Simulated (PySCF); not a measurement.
**BP86/6-31G(d) (spherical functions) run of BPH3Br (SMILES PBBr)**

What is the vertical singlet–triplet gap of BPH3Br at BP86/6-31G* (spherical functions)? 

The results are computed with PySCF 2.14.0.

### 1 The system as given

The species is BPH3Br (6 atoms), meant as a singlet with charge 0. SMILES: `PBBr`. Geometry: relaxed at GFN2-xTB. This is one conformer, not always the lowest.

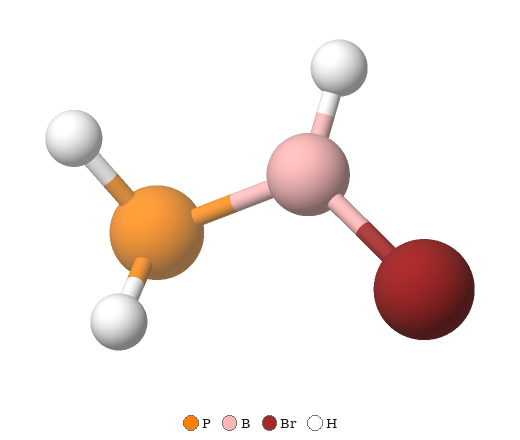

Viewed from a chosen angle; phosphorus orange, boron pink, bromine red, hydrogen white.

### 2 The energy at BP86/6-31G(d) (spherical functions)

The input, input.xyz:

```xyz
6

P     -1.048140     0.256160    -0.357290
B      0.444350    -0.389840     0.561360
Br     1.506080     0.771510     1.562750
H     -1.001700    -0.508820    -1.503720
H     -0.543730     1.412840    -0.914950
H      0.643140    -1.541840     0.651840
```

The input, input.py:

```python
from pyscf import gto, dft

system = gto.M(
    atom='input.xyz',
    charge=0,
    basis='6-31g*',
    max_memory=1860,
    spin=0,
    verbose=4,
)

mf = dft.RKS(system)
mf.xc = 'bp86'
mf.conv_tol = 1e-10
mf.grids.level = 6
mf.kernel()
if not mf.converged:
    mf = mf.newton().run(mf.mo_coeff, mf.mo_occ)

energy = mf.e_tot
print('E(%s) = %.9f' % ('BP86', energy))
```

Started as:

```
OMP_NUM_THREADS=1 python input.py
```

What it wrote:

```text
PySCF version 2.14.0

[INPUT] num. atoms = 6
[INPUT] num. electrons = 58
[INPUT] charge = 0
[INPUT] spin (= nelec alpha-beta = 2S) = 0
[INPUT] symmetry False subgroup None
[INPUT] Mole.unit = angstrom
[INPUT] Symbol           X                Y                Z      unit          X                Y                Z       unit  Magmom
[INPUT]  1 P     -1.048140000000   0.256160000000  -0.357290000000 AA   -1.980697540202   0.484072244069  -0.675180247046 Bohr   0.0
[INPUT]  2 B      0.444350000000  -0.389840000000   0.561360000000 AA    0.839699803450  -0.736690832400   1.060816657286 Bohr   0.0
[INPUT]  3 Br     1.506080000000   0.771510000000   1.562750000000 AA    2.846078721685   1.457942602363   2.953169501164 Bohr   0.0
[INPUT]  4 H     -1.001700000000  -0.508820000000  -1.503720000000 AA   -1.892938658977  -0.961530446701  -2.841618968031 Bohr   0.0
[INPUT]  5 H     -0.543730000000   1.412840000000  -0.914950000000 AA   -1.027500785710   2.669880657831  -1.729004917671 Bohr   0.0
[INPUT]  6 H      0.643140000000  -1.541840000000   0.651840000000 AA    1.215358459753  -2.913655327899   1.231799077036 Bohr   0.0

nuclear repulsion = 193.292702429716
number of shells = 32
number of NR pGTOs = 185
number of NR cGTOs = 70
basis = 6-31g*
ecp = {}

******** <class 'pyscf.dft.rks.RKS'> ********
method = RKS
initial guess = minao
damping factor = 0
level_shift factor = 0
DIIS = <class 'pyscf.scf.diis.CDIIS'>
diis_start_cycle = 1
diis_space = 8
diis_damp = 0
SCF conv_tol = 1e-10
SCF conv_tol_grad = None
SCF max_cycles = 50
direct_scf = True
direct_scf_tol = 1e-13
XC library pyscf.dft.libxc version 7.0.0
    S. Lehtola, C. Steigemann, M. J.T. Oliveira, and M. A.L. Marques.,  SoftwareX 7, 1–5 (2018)
XC functionals = bp86
    A. D. Becke.,  Phys. Rev. A 38, 3098 (1988)
    J. P. Perdew.,  Phys. Rev. B 33, 8822 (1986)
radial grids:
    Treutler-Ahlrichs [JCP 102, 346 (1995); DOI:10.1063/1.469408] (M4) radial grids

becke partition: Becke, JCP 88, 2547 (1988); DOI:10.1063/1.454033
pruning grids: <function nwchem_prune>
grids dens level: 6
symmetrized grids: False
atomic radii adjust function: <function treutler_atomic_radii_adjust>
small_rho_cutoff = 0
Set gradient conv threshold to 1e-05
Initial guess from minao.
tot grids = 292856
init E= -2941.26384981476
  HOMO = -0.280603762341534  LUMO = -0.137108949876379  gap/eV = 3.90469
cycle= 1 E= -2942.14139874084  delta_E= -0.878  |g|= 0.207  |ddm|= 2.41
  HOMO = -0.208670809245184  LUMO = -0.0653633987860447  gap/eV = 3.89959
cycle= 2 E= -2942.13841507132  delta_E= 0.00298  |g|= 0.212  |ddm|= 0.572
  HOMO = -0.23352491135797  LUMO = -0.100842937218708  gap/eV = 3.61046
cycle= 3 E= -2942.15046189173  delta_E= -0.012  |g|= 0.0871  |ddm|= 0.38
  HOMO = -0.235963018041752  LUMO = -0.0960989914651469  gap/eV = 3.80589
cycle= 4 E= -2942.15308683914  delta_E= -0.00262  |g|= 0.0154  |ddm|= 0.129
  HOMO = -0.234536882461318  LUMO = -0.0961390652840057  gap/eV = 3.76600
cycle= 5 E= -2942.15316100108  delta_E= -7.42e-05  |g|= 0.00379  |ddm|= 0.026
  HOMO = -0.234948363519979  LUMO = -0.096193260833215  gap/eV = 3.77572
cycle= 6 E= -2942.15316563667  delta_E= -4.64e-06  |g|= 0.00147  |ddm|= 0.00798
  HOMO = -0.234958810539221  LUMO = -0.0962636771765295  gap/eV = 3.77409
cycle= 7 E= -2942.1531665258  delta_E= -8.89e-07  |g|= 0.000243  |ddm|= 0.00301
  HOMO = -0.234949125319863  LUMO = -0.0962417451030513  gap/eV = 3.77442
cycle= 8 E= -2942.15316653999  delta_E= -1.42e-08  |g|= 4.63e-05  |ddm|= 0.000426
  HOMO = -0.234948760901732  LUMO = -0.0962437128527061  gap/eV = 3.77436
cycle= 9 E= -2942.15316654078  delta_E= -7.92e-10  |g|= 1.16e-05  |ddm|= 9.92e-05
  HOMO = -0.234949201208919  LUMO = -0.0962446378222568  gap/eV = 3.77434
cycle= 10 E= -2942.15316654084  delta_E= -5.73e-11  |g|= 1.73e-06  |ddm|= 2.42e-05
  HOMO = -0.2349493512327  LUMO = -0.0962446375144124  gap/eV = 3.77435
Extra cycle  E= -2942.15316654084  delta_E= 1.82e-12  |g|= 1.76e-06  |ddm|= 7.01e-06
converged SCF energy = -2942.15316654084
E(BP86) = -2942.153166541
```

Wall time 11 s (1 thread of Intel Xeon Platinum 8488C (Sapphire Rapids), shared host); peak memory 0.38 GiB.

### 3 The triplet, same level

The input, run.py:

```python
from pyscf import gto, dft

system = gto.M(
    atom='''
P   -1.048140   0.256160  -0.357290
B    0.444350  -0.389840   0.561360
Br   1.506080   0.771510   1.562750
H   -1.001700  -0.508820  -1.503720
H   -0.543730   1.412840  -0.914950
H    0.643140  -1.541840   0.651840
''',
    max_memory=1860,
    basis='6-31g*',
    charge=0,
    spin=2,
    verbose=3,
)

calc0 = dft.UKS(system)
calc0.xc = 'bp86'
calc0.grids.level = 6
calc0.conv_tol = 1e-10
calc0.kernel()
if not calc0.converged:
    calc0 = calc0.newton().run(calc0.mo_coeff, calc0.mo_occ)

e_final = calc0.e_tot
print(f'total energy: {e_final:.8f} hartree')
```

Started as:

```
OMP_NUM_THREADS=1 python run.py
```

What it wrote:

```text
WARN: HOMO -0.137108949876375 >= LUMO -0.280603762341534

WARN: HOMO -0.0341966488144623 >= LUMO -0.182995040209686

WARN: HOMO -0.0939074827378965 >= LUMO -0.213531009767775

WARN: HOMO -0.103360670517401 >= LUMO -0.227783730354011

WARN: HOMO -0.102140823710197 >= LUMO -0.231018063609786

WARN: HOMO -0.100299853636276 >= LUMO -0.228628411958788

WARN: HOMO -0.102152906169531 >= LUMO -0.230251139717409

WARN: HOMO -0.102131748930475 >= LUMO -0.230158989958296

WARN: HOMO -0.102233066875359 >= LUMO -0.230147076795901

WARN: HOMO -0.102271971947117 >= LUMO -0.230155269405482

WARN: HOMO -0.102263405454711 >= LUMO -0.230149104546109

WARN: HOMO -0.102263648244274 >= LUMO -0.230149503517246

WARN: HOMO -0.102264871137383 >= LUMO -0.23014983147951

WARN: HOMO -0.10226390290108 >= LUMO -0.230149517151148

converged SCF energy = -2942.0222586087  <S^2> = 2.0035522  2S+1 = 3.0023672
total energy: -2942.02225861 hartree
```

Wall time 22 s (1 thread of Intel Xeon Platinum 8488C (Sapphire Rapids), shared host); peak memory 0.4 GiB.

### 4 Results

Level: BP86/6-31G* (spherical functions).

| quantity | value |
| --- | --- |
| singlet: total energy | -2942.15317 Eh |
| singlet: dipole moment | 1.12 D |
| singlet: HOMO energy | -6.39 eV |
| singlet: LUMO energy | -2.62 eV |
| singlet: HOMO–LUMO gap | 3.77 eV |
| triplet: total energy | -2942.02226 Eh |
| triplet: dipole moment | 2.08 D |
| triplet: HOMO energy (highest over α and β) | -2.78 eV |
| triplet: ⟨S²⟩ | 2.004 |
| vertical energy of the triplet above the singlet | 3.562 eV |

In words: At this shape the triplet lies 3.56 eV (344 kJ/mol) above the singlet. Mulliken charges (triplet) run from -0.29 on B2 to +0.10 on P1; they depend strongly on the basis.
